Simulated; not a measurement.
Single-point calculation, with input and output: Bi$_{2}$Te$_{2}$Se

Bi$_{2}$Te$_{2}$Se (R-3m, 5 atoms in the cell), computed with DFT PBE, scalar-relativistic, plane waves, PAW, no spin polarisation.

The structure derives from a Materials Project entry. Figures and captions count atoms from 1; the log counts them from 0 in places.

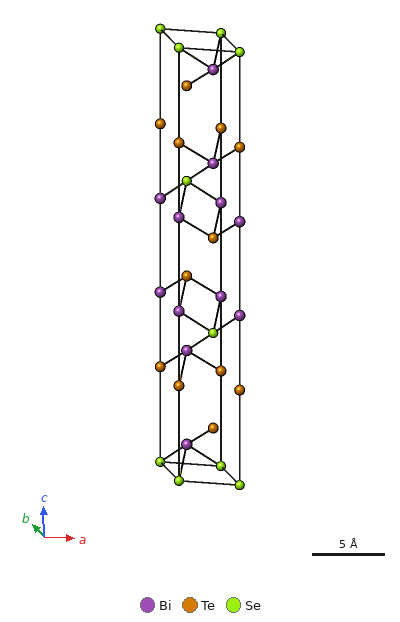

Figure 1. The structure as given in the input (ball-and-stick view of the cell 3 times as large as that of the calculation, set on its symmetry axes, seen slightly off an axis). Near neighbours in the crystal (not all of them lie inside the picture): Bi has 3 Se at 3.11 Å and 3 Te at 3.05 Å; Te has 3 Bi at 3.05 Å; Se has 6 Bi at 3.11 Å.

### Input file
```yaml
crystal:
  lattice:
    - [2.16096876, 1.2476359, 10.58557125]
    - [-2.16096876, 1.2476359, 10.58557125]
    - [0.0, -2.49527179, 10.58557125]
  atoms:
    - { symbol: Bi, position: [0.60827876, 0.60827876, 0.60827876] }
    - { symbol: Bi, position: [0.39172124, 0.39172124, 0.39172124] }
    - { symbol: Te, position: [0.21959513, 0.21959513, 0.21959513] }
    - { symbol: Te, position: [0.78040487, 0.78040487, 0.78040487] }
    - { symbol: Se, position: [1.0, 0.0, 0.0] }
basis:
  ecutwfc: 420
kpoints:
  mp_grid: { grid: [6, 6, 6] }
hamiltonian:
  xc: pbe
scf:
  occupations: { method: gaussian, width: 0.1 }
output:
  forces: true
  stress: true
  eigenvalues: true
```

Command:
```bash
dft run input.yaml --threads 8 --pin off --max-ram 20480MiB --backend cpu --events-out ev --progress --plain --runs-dir out
```

### Log
```
basis.fft_grid_basis auto: the FFT boxes are laid along the combinations [[1, 0, -1], [0, 1, -1], [0, 0, 1]] of the cell's own vectors, 4.322, 4.322 and 10.876 Å long. The dense box has 30×30×75 points. Along the cell's own vectors, as sized, it would have 75×75×75, 6.25 times as many. Of the 12 symmetry operations that the crystal satisfies within crystal.symmetry.tolerance (time reversal apart; of a slab, those that keep its plane) the dense box along the cell's own vectors carries 12, and the one as laid loses 8 of those. basis.fft_grid_basis: typed keeps the cell's own vectors: state it where this run's energies or levels are differenced outside the engine with another run's, or held beside a run that keeps those vectors.
Engine: dft, x86_64-unknown-linux-gnu
Pseudopotentials: kind: paw
Pseudopotential: Bi, paw, valence charge 15, recommended cutoff 420 eV (normal), Bi.paw
Pseudopotential: Te, paw, valence charge 16, recommended cutoff 420 eV (normal), Te.paw
Pseudopotential: Se, paw, valence charge 16, recommended cutoff 420 eV (normal), Se.paw
Functional definition: PBE
  parameter kappa = 0.804
  parameter beta = 0.06672455060314922
  exchange = pbe_x(kappa = kappa, mu = beta*pi^2/3)
  correlation = pbe_c(beta = beta)
Crystal: 5 atoms, lattice volume = 171.239 Å³
Basis set: ecut = 420 eV, 3335 PW (Γ), FFT grids on a1−a3, a2−a3, a3, exchange–correlation on 60×60×150 points (8 copies of the dense FFT grid, shifted against one another)
Bands: 47, of which v1, the nominal top of the filled ones, is band 39 counted from 1 (38 counted from 0)
Symmetry: 12 space group operations
Space group: R-3m (ITA 166), of the structure as read, at distance tolerance 5.6e-5 Å
k-points: 32 of 216
Non-local potential: Bi, projectors of the file, l = 0: 2, l = 1: 2, l = 2: 2, l = 3: 2
Non-local potential: Te, projectors of the file, l = 0: 2, l = 1: 2, l = 2: 2, l = 3: 2
Non-local potential: Se, projectors of the file, l = 0: 2, l = 1: 2, l = 2: 3, l = 3: 1
PAW form: soft (Blöchl's): semilocal exchange-correlation on the pseudo side does not see the compensation charge
PAW one-centre angular grid: Bi, 590 points (default); XC on 64 Gauss nodes
PAW one-centre angular grid: Te, 590 points (default); XC on 64 Gauss nodes
PAW one-centre angular grid: Se, 590 points (default); XC on 64 Gauss nodes
Initial density: superposition of atomic densities (neutral atoms: chi_scale 0, normalization atom), corrected by the library's trained network
Initial wavefunctions: pseudopotential atomic-orbital guess
Functional: x = pbe(κ = 0.804, μ = 0.2195149727645171), c = pbe(β = 0.06672455060314922)
SCF iter   1: F=—  HF=-44223.620649 eV  |F-HF|=—  |Δ(HF+E_count)|=         —  Δρ=1.09e-3  dr2=3.24e-3  ethr=1.77e-3  ⟨swp⟩=8.8  Hψ=6361  notcnv=0
preconditioner: auto → Resta (q_TF=auto, 2.393 Å⁻¹)  ε∞=4.0  [insulator: Δε(μ)=0.467 eV  Ē_g=8.627 eV  σ=0.100 eV  W_gap=1.00  n_scr=44 (ndim 8)  ℏωp=15.0 eV  f_vac=0.050  D(μ)=0.00/eV (n_scr^D=0)  ε∞_Penn≈4.0]
SCF iter   2: F=—  HF=-44223.618007 eV  |F-HF|=—  |Δ(HF+E_count)|=   2.64e-3  Δρ=5.50e-4  dr2=4.57e-4  ethr=4.15e-6  ⟨swp⟩=2.9  Hψ=3084  notcnv=0
SCF iter   3: F=—  HF=-44223.618271 eV  |F-HF|=—  |Δ(HF+E_count)|=   2.64e-4  Δρ=3.04e-4  dr2=1.80e-4  ethr=5.86e-7  ⟨swp⟩=2.3  Hψ=2508  notcnv=0
automatic band count: iteration 3 solves 46 bands in place of 47: the levels show a gap, and the empty bands left out lie too high to hold charge; the band table lists the bands solved (type scf.n_extra_bands for more)
SCF iter   4: F=—  HF=-44223.618470 eV  |F-HF|=—  |Δ(HF+E_count)|=   1.98e-4  Δρ=1.21e-4  dr2=1.13e-4  ethr=2.31e-7  ⟨swp⟩=3.0  Hψ=2671  notcnv=0
SCF iter   5: F=—  HF=-44223.618465 eV  |F-HF|=—  |Δ(HF+E_count)|=   4.80e-6  Δρ=4.57e-5  dr2=6.65e-6  ethr=1.44e-7  ⟨swp⟩=1.8  Hψ=1669  notcnv=0
SCF iter   6: F=—  HF=-44223.618348 eV  |F-HF|=—  |Δ(HF+E_count)|=   1.17e-4  Δρ=1.52e-5  dr2=4.24e-7  ethr=8.53e-9  ⟨swp⟩=2.0  Hψ=1887  notcnv=0
SCF iter   7: F=-44223.618349 eV  HF=-44223.618349 eV  |F-HF|=1.91e-8  |Δ(HF+E_count)|=   6.88e-7  Δρ=4.07e-6  dr2=4.57e-8  ethr=1.28e-10  ⟨swp⟩=8.8  Hψ=7062  notcnv=0
SCF 1 converged in 7 iterations: F = -44223.618349 eV  dr2 = 4.57e-8
  greatest PAW one-centre occupation: 1.000 electrons in one spin orbital (limit 2), on the Se atom at site 4 (counted from 0), in its partial waves of l = 2
```

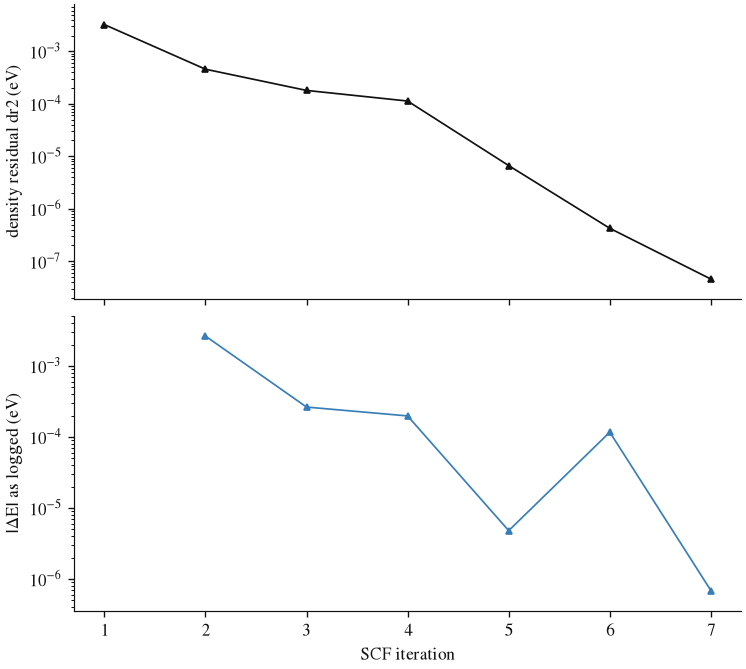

Figure 2. Convergence of the self-consistent field: density residual dr2 and size of the energy change against the SCF iteration. The residual falls at every step.

```
SCF converged after 7 iterations
Free energy (F): -44223.618349 eV
Harris-Foulkes:  -44223.618349 eV  (|F-HF|=1.91e-8)
Internal energy: -44223.618347 eV  (E = F + TS)
E sigma→0 (E₀):  -44223.618348 eV
Entropy (-TS):   -0.000002 eV (-0.000 meV/atom)
Fermi energy:    8.211821 eV
--- Per-component energies (eV) ---
  E_band       = -1175.422447
  E_kinetic    = 1080.671877
  E_local      = -9043.217694  (includes V_loc(G=0)·N_el)
  E_nonlocal   = -93.390670
  E_hartree    = 4294.087923
  E_xc         = -655.847299
  E_vxc        = -595.081784  (∫ρ·V_xc dr)
  E_paw        = -32561.375281  (= ΣΔE_a)
  E_vpaw       = -1112.583616  (= ΣTr[D̂ρ^β])
  E_aug_tail   = -0.001811  (compensation charges beyond the density's cutoff)
  E_ewald      = -7244.545391
  E_smearing   = -0.000002  (= −TS)
  E_closure    = -0.000000  (closes the sum)
  Σ components = -44223.618349   (vs F -44223.618349, Δ=0.00e0)
--- Forces (eV/Å), atoms counted from 1 ---
  atom   1  Bi     0.00000000     0.00000000     0.05713711
  atom   2  Bi    -0.00000000    -0.00000000    -0.05713711
  atom   3  Te     0.00000000    -0.00000000    -0.14065266
  atom   4  Te    -0.00000000     0.00000000     0.14065266
  atom   5  Se    -0.00000000     0.00000000     0.00000000
  max |Σ_I F_I| component: 5.55e-17 eV/Å
--- Stress (GPa, compression-positive) ---
        0.883012       0.000000      -0.000000
        0.000000       0.883012      -0.000000
       -0.000000      -0.000000       0.821661
  P = ⅓ Tr σ = 0.8626 GPa (8.626 kbar)
--- Band table (eV; the first three rows and the last of 32) ---
  k-point 0: bands = ["-39.0401", "-39.0369", "-39.0369", "-39.0222", "-39.0222", "-28.2402", "-28.2402", "-28.2398", "-28.2398", "-28.2343", "-28.2343", "-28.2339", "-28.2339", "-28.2314", "-28.2312", "-14.8773", "-14.8773", "-14.8752", "-14.8752", "-14.8675", "-14.8658", "-14.8637", "-14.8637", "-14.8598", "-14.8598", "-5.5316", "-4.3639", "-3.5197", "-0.6616", "-0.2209", "6.1686", "6.2598", "6.2598", "6.2905", "6.9632", "6.9632", "7.3589", "7.3589", "7.9739", "8.4494", "9.3732", "9.3732", "10.1934", "10.5413", "10.5413", "13.8526"]
  k-point 1: bands = ["-39.0401", "-39.0369", "-39.0369", "-39.0222", "-39.0222", "-28.2401", "-28.2399", "-28.2398", "-28.2394", "-28.2344", "-28.2343", "-28.2340", "-28.2339", "-28.2312", "-28.2310", "-14.8796", "-14.8768", "-14.8736", "-14.8715", "-14.8669", "-14.8654", "-14.8643", "-14.8631", "-14.8613", "-14.8596", "-5.3163", "-4.1393", "-3.3903", "-0.8076", "-0.4896", "5.0374", "5.3873", "5.7748", "5.8097", "6.7084", "7.0229", "7.1475", "7.2331", "7.4889", "9.3493", "9.9239", "9.9632", "10.4187", "10.7224", "11.1623", "13.0911"]
  k-point 2: bands = ["-39.0401", "-39.0369", "-39.0369", "-39.0222", "-39.0222", "-28.2401", "-28.2398", "-28.2393", "-28.2388", "-28.2346", "-28.2342", "-28.2342", "-28.2337", "-28.2308", "-28.2307", "-14.8858", "-14.8814", "-14.8708", "-14.8691", "-14.8664", "-14.8659", "-14.8614", "-14.8595", "-14.8584", "-14.8570", "-4.7459", "-3.5472", "-3.1136", "-1.4483", "-1.0795", "3.7064", "4.8185", "5.0834", "5.1770", "5.9549", "6.0675", "6.9202", "7.1971", "7.4628", "9.1719", "10.0673", "10.3802", "11.0083", "11.4802", "12.1252", "12.3019"]
  k-point 31: bands = ["-39.0401", "-39.0369", "-39.0369", "-39.0222", "-39.0222", "-28.2402", "-28.2402", "-28.2398", "-28.2398", "-28.2343", "-28.2343", "-28.2339", "-28.2339", "-28.2314", "-28.2312", "-14.8773", "-14.8773", "-14.8752", "-14.8752", "-14.8675", "-14.8659", "-14.8637", "-14.8637", "-14.8598", "-14.8598", "-5.5180", "-4.4502", "-3.3837", "-0.9941", "0.0796", "5.7576", "6.2559", "6.2559", "6.9089", "7.0431", "7.0431", "7.2511", "7.2511", "7.4578", "8.8273", "9.5297", "9.5297", "10.1008", "10.3770", "10.3770", "13.8713"]
```

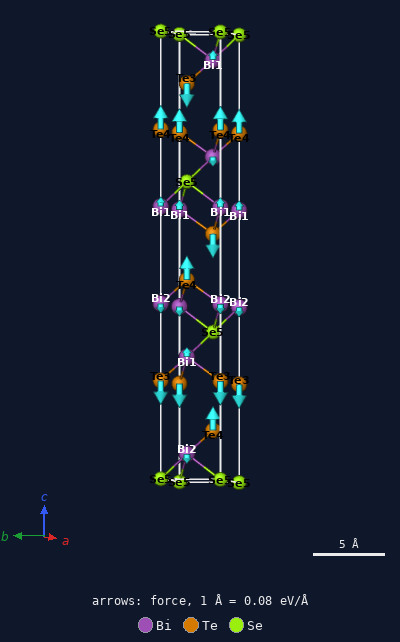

Figure 3. Forces on the atoms as teal arrows (ball-and-stick view of the cell 3 times as large as that of the calculation, set on its symmetry axes, seen at an oblique angle; atoms are numbered from 1 in the order of the input). The largest act on Te3, Te4 (0.14 eV/Å); Bi1, Bi2 (0.06 eV/Å). The geometry is not a stationary point of this energy.

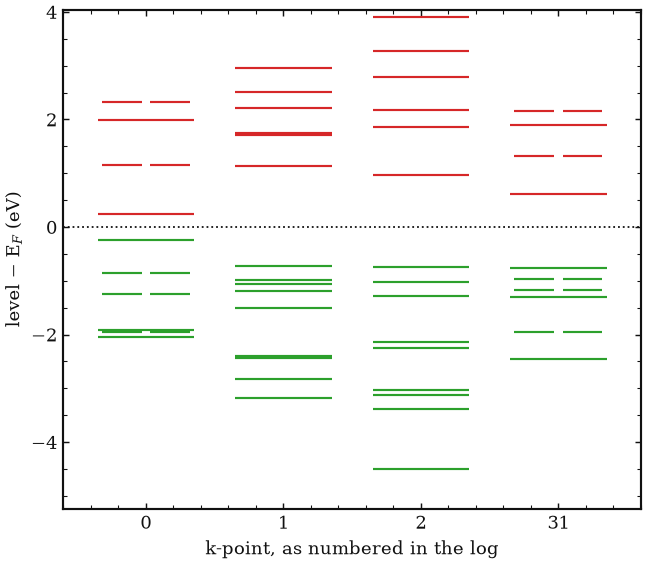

Figure 4. Kohn–Sham levels near the Fermi level (dotted) at the few k-points that the log prints; levels within 0.02 eV of each other stand side by side. Among these points the highest filled and lowest empty levels are 0.48 eV apart, which is the gap on the mesh.

### Summary

```json
{"quantity": "outcome", "value": "converged"}
{"quantity": "space group (tolerance 0.01 Å)", "value": "R-3m (166)"}
{"quantity": "electrons treated", "value": "78"}
{"quantity": "free energy", "value": "−44223.6183 eV"}
{"quantity": "Fermi energy", "value": "8.212 eV"}
{"quantity": "gap on the k-point mesh", "value": "0.48 eV"}
{"quantity": "pressure", "value": "0.86 GPa"}
{"quantity": "largest force (length of the vector)", "value": "0.141 eV/Å"}
{"quantity": "hardware", "value": "8 threads of AMD EPYC (Zen 3), 189 GiB of memory available, shared host"}
{"quantity": "wall time", "value": "6.6 s (CPU time 28 s)"}
{"quantity": "peak memory", "value": "0.82 GiB"}
```

### Notes

Spin–orbit coupling is left out, which matters for Bi.
